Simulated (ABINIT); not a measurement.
# WN2 (P-6m2): G0W0 in ABINIT against the screening cutoff in the self-energy, part 2 of 2

Wanted: the cheapest screening cutoff in the self-energy that holds the gap of WN2 (P-6m2).

ABINIT 10.8.3; LDA and many-body steps on it, plane waves. Known limits of the many-body steps: not at the basis limit; no spin-orbit coupling; coarse k mesh.

So far. Step 2 (Screening, 3×3×4 mesh, 58 bands, screening to 176.9 eV): Local fields lower ε∞ by 9 %. On a Γ-centred mesh this coarse the value itself is usually too large, while a short band sum pulls it down. Step 5 (2.3 Ha): The gap on the mesh goes from 1.26 eV to 1.66 eV, a correction of +0.40 eV.

## (6) 3.2 Ha

Level of this step: G0W0 on LDA, plane waves, norm-conserving pseudopotentials (ABINIT).

Input file run.abi:

```
acell 3*1.0 Angstrom
rprim 
  2.916411721865 -0.000000000017 0.000000000000
  -1.458205860918 2.525686639039 0.000000000000
  0.000000000000 0.000000000000 3.901108730000
ntypat 2
znucl 74 7
natom 3
typat 1 2 2
xred 
  0.666666666667 0.333333333333 0.500000000000
  0.000000000000 -0.000000000000 0.818249040000
  0.000000000000 -0.000000000000 0.181750960000
pp_dirpath "pseudos"
pseudos "W.upf, N.upf"
ecut 36
ngkpt 3 3 4
nshiftk 1
shiftk 0 0 0
kptopt 1
chksymbreak 0
istwfk *1
occopt 1
irdwfk 1
optdriver 4
nband 58
gwcalctyp 0
ecutsigx 36
symsigma 1
nkptgw 3
kptgw 
  0.3333333333 0.3333333333 0.5000000000
  0.3333333333 0.3333333333 0.0000000000
  0.0000000000 0.0000000000 0.0000000000
bdgw 
  11 14
  11 14
  10 14
ecuteps 3.2
irdscr 1
ppmodel 1
indata_prefix "in"
outdata_prefix "out"
tmpdata_prefix "tmp"
```

Command:

```bash
$ OMP_NUM_THREADS=1 mpirun -n 4 abinit run.abi > log
```

The program printed:

```text
.Version 10.8.3 of ABINIT. v10.8.2 released Aug 2026.

 Symmetries : space group P-6 m 2 (#187); Bravais hP (primitive hexag.)
[... echo of the input left out ...]
== DATASET  1 ==================================================================
-   mpi_nproc: 4, omp_nthreads: 1 (-1 if OMP is not activated)

--- !DatasetInfo
iteration_state: {dtset: 1, }
dimensions: {natom: 3, nkpt: 9, mband: 58, nsppol: 1, nspinor: 1, nspden: 1, mpw: 2041, }
cutoff_energies: {ecut:  36.0, pawecutdg:  -1.0, }
[...]
Band     E0 <VxcDFT>   SigX SigC(E0)      Z dSigC/dE  Sig(E)    E-E0       E
[...]
13  15.556 -17.597 -12.717  -3.396   0.819  -0.221 -16.381   1.215  16.772
       14  15.556 -17.597 -12.717  -3.396   0.819  -0.221 -16.381   1.215  16.772

== END DATASET(S) ==============================================================
================================================================================

 -outvars: echo values of variables after computation  --------
           etotal      0.0000000000E+00
            nband          58
             nkpt           9
          spgroup         187
 [... the other variables as echoed above ...]

 Calculation completed.
```

The job ended after 3 s (4 MPI ranks of Arm Neoverse V1, shared host; peak memory 0.26 GiB; 12 s of CPU time).

Numbers from this step:

- G0W0 gap on the points computed: 1.680 eV
- starting gap on the mesh: 1.260 eV
- k of the valence top: 0.3333, 0.3333, 0.5
- k of the conduction bottom: 0.3333, 0.3333, 0
- least direct G0W0 gap on the computed points: 2.026 eV

Against the run before, the gap moves by +0.016 eV.

## (7) 4.9 Ha

run.abi: that of step 6 with these lines changed.

```diff
@@ -38,3 +38,3 @@
   10 14
-ecuteps 3.2
+ecuteps 4.9
 irdscr 1
```

The program printed:

```text
.Version 10.8.3 of ABINIT. v10.8.2 released Aug 2026.

 Symmetries : space group P-6 m 2 (#187); Bravais hP (primitive hexag.)
[... echo of the input left out ...]
== DATASET  1 ==================================================================
-   mpi_nproc: 4, omp_nthreads: 1 (-1 if OMP is not activated)

--- !DatasetInfo
iteration_state: {dtset: 1, }
dimensions: {natom: 3, nkpt: 9, mband: 58, nsppol: 1, nspinor: 1, nspden: 1, mpw: 2041, }
cutoff_energies: {ecut:  36.0, pawecutdg:  -1.0, }
[...]
Band     E0 <VxcDFT>   SigX SigC(E0)      Z dSigC/dE  Sig(E)    E-E0       E
[...]
13  15.556 -17.597 -12.717  -3.419   0.815  -0.227 -16.407   1.190  16.746
       14  15.556 -17.597 -12.717  -3.419   0.815  -0.227 -16.407   1.190  16.746

== END DATASET(S) ==============================================================
================================================================================

 -outvars: echo values of variables after computation  --------
           etotal      0.0000000000E+00
            nband          58
             nkpt           9
          spgroup         187
 [... the other variables as echoed above ...]

 Calculation completed.
```

Wall time 3.8 s (4 MPI ranks); peak memory 0.35 GiB.

Numbers from this step:

| Item | Value |
| --- | --- |
| G0W0 gap on the points computed | 1.713 eV |
| starting gap on the mesh | 1.260 eV |
| k of the valence top | 0.3333, 0.3333, 0.5 |
| k of the conduction bottom | 0.3333, 0.3333, 0 |
| least direct G0W0 gap on the computed points | 2.058 eV |

Against the run before, the gap moves by +0.033 eV.

## (8) 6.5 Ha

run.abi: that of step 7 with these lines changed.

```diff
@@ -38,3 +38,3 @@
   10 14
-ecuteps 4.9
+ecuteps 6.5
 irdscr 1
```

The program printed:

```text
.Version 10.8.3 of ABINIT. v10.8.2 released Aug 2026.

 Symmetries : space group P-6 m 2 (#187); Bravais hP (primitive hexag.)
[... echo of the input left out ...]
== DATASET  1 ==================================================================
-   mpi_nproc: 4, omp_nthreads: 1 (-1 if OMP is not activated)

--- !DatasetInfo
iteration_state: {dtset: 1, }
dimensions: {natom: 3, nkpt: 9, mband: 58, nsppol: 1, nspinor: 1, nspden: 1, mpw: 2041, }
cutoff_energies: {ecut:  36.0, pawecutdg:  -1.0, }
[...]
Band     E0 <VxcDFT>   SigX SigC(E0)      Z dSigC/dE  Sig(E)    E-E0       E
[...]
13  15.556 -17.597 -12.717  -3.417   0.813  -0.231 -16.408   1.189  16.745
       14  15.556 -17.597 -12.717  -3.417   0.813  -0.231 -16.408   1.189  16.745

== END DATASET(S) ==============================================================
================================================================================

 -outvars: echo values of variables after computation  --------
           etotal      0.0000000000E+00
            nband          58
             nkpt           9
          spgroup         187
 [... the other variables as echoed above ...]

 Calculation completed.
```

It took 5.3 s on 4 MPI ranks; peak memory 0.39 GiB.

Numbers from this step:

* G0W0 gap on the points computed: 1.733 eV
* starting gap on the mesh: 1.260 eV
* k of the valence top: 0.3333, 0.3333, 0.5
* k of the conduction bottom: 0.3333, 0.3333, 0
* least direct G0W0 gap on the computed points: 2.074 eV

Against the run before, the gap moves by +0.020 eV.

## (9) The runs together

Times are wall times on 4 MPI ranks of Arm Neoverse V1, shared host, good to a factor of about two. A run's time includes the screening step that it read.

```csv
run,mesh,bands,screening cutoff (eV),DFT gap (eV),gap on the mesh (eV),direct (eV),ε∞ used,time
0.7 Ha,3×3×4,58,19,1.260,1.838,2.465,16.90,11 s
1.3 Ha,3×3×4,58,35.4,1.260,1.681,1.919,16.90,11 s
2.3 Ha,3×3×4,58,62.6,1.260,1.664,1.942,16.90,11 s
3.2 Ha,3×3×4,58,87.1,1.260,1.680,2.026,16.90,12 s
4.9 Ha,3×3×4,58,133.3,1.260,1.713,2.058,16.90,12 s
6.5 Ha,3×3×4,58,176.9,1.260,1.733,2.074,16.90,14 s
```

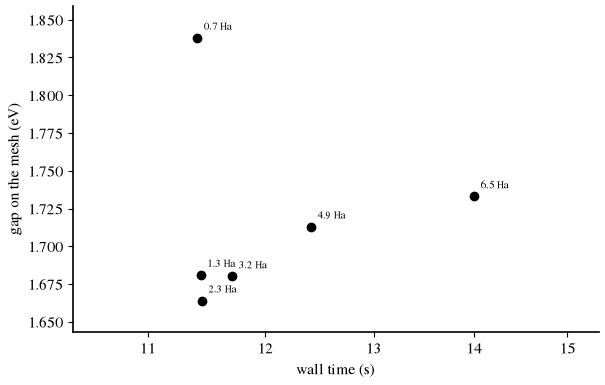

Result against wall time.

## (10) Results

- 0.7 Ha: 1.838 eV
- 1.3 Ha: 1.681 eV
- 2.3 Ha: 1.664 eV
- 3.2 Ha: 1.680 eV
- 4.9 Ha: 1.713 eV
- 6.5 Ha: 1.733 eV
- known limits: not at the basis limit; no spin-orbit coupling; coarse k mesh

In words: The setting moved: screening cutoff in the self-energy. From 0.7 Ha to 6.5 Ha the gap moves by −0.10 eV, not steadily: it passes through 1.66 eV. The last step still moves it by +0.020 eV. Bands and screening cutoff are coupled, so a series along one setting does not show full convergence. Bands and cutoff are finite, so the gap is not at the basis limit. The miss can reach some tenths of an eV and take either sign; the mesh is an error of its own. In the G0W0 runs levels were corrected at 3 k points alone, so a gap called «on the mesh» is the least over those, and an edge elsewhere would be missed. The 3×3×4 mesh is coarse for this cell, which bears on the long-range parts of exchange and screening. The many-body steps are scalar-relativistic: spin-orbit coupling is not in them.

[Paths, hosts, dates, memory and timing lines, banners, echoed tables and standing remarks are left out of the program output.]

[Logs are printed without paths, hosts, clocks, repeated set-up lines and the standing remarks that a program may print on its own settings, such as how far it seeks lower states.]

[Runs of the session that timed out or met a known fault of the program may be left out.]

[Hosts, paths, dates, database ids (printed as entryN), source tags and the programs' standing remarks are cut or masked in the printed files.]

[G0W0 gaps are taken among the corrected bands and points alone; a level outside them can change the order at an edge.]

[Where the unnamed code stands beside ABINIT at settings called matched, ABINIT's density can come from a denser mesh and the files from another edition; pairs whose starting gaps differed by over 0.03 eV were left out, so agreement reads better than it is.]
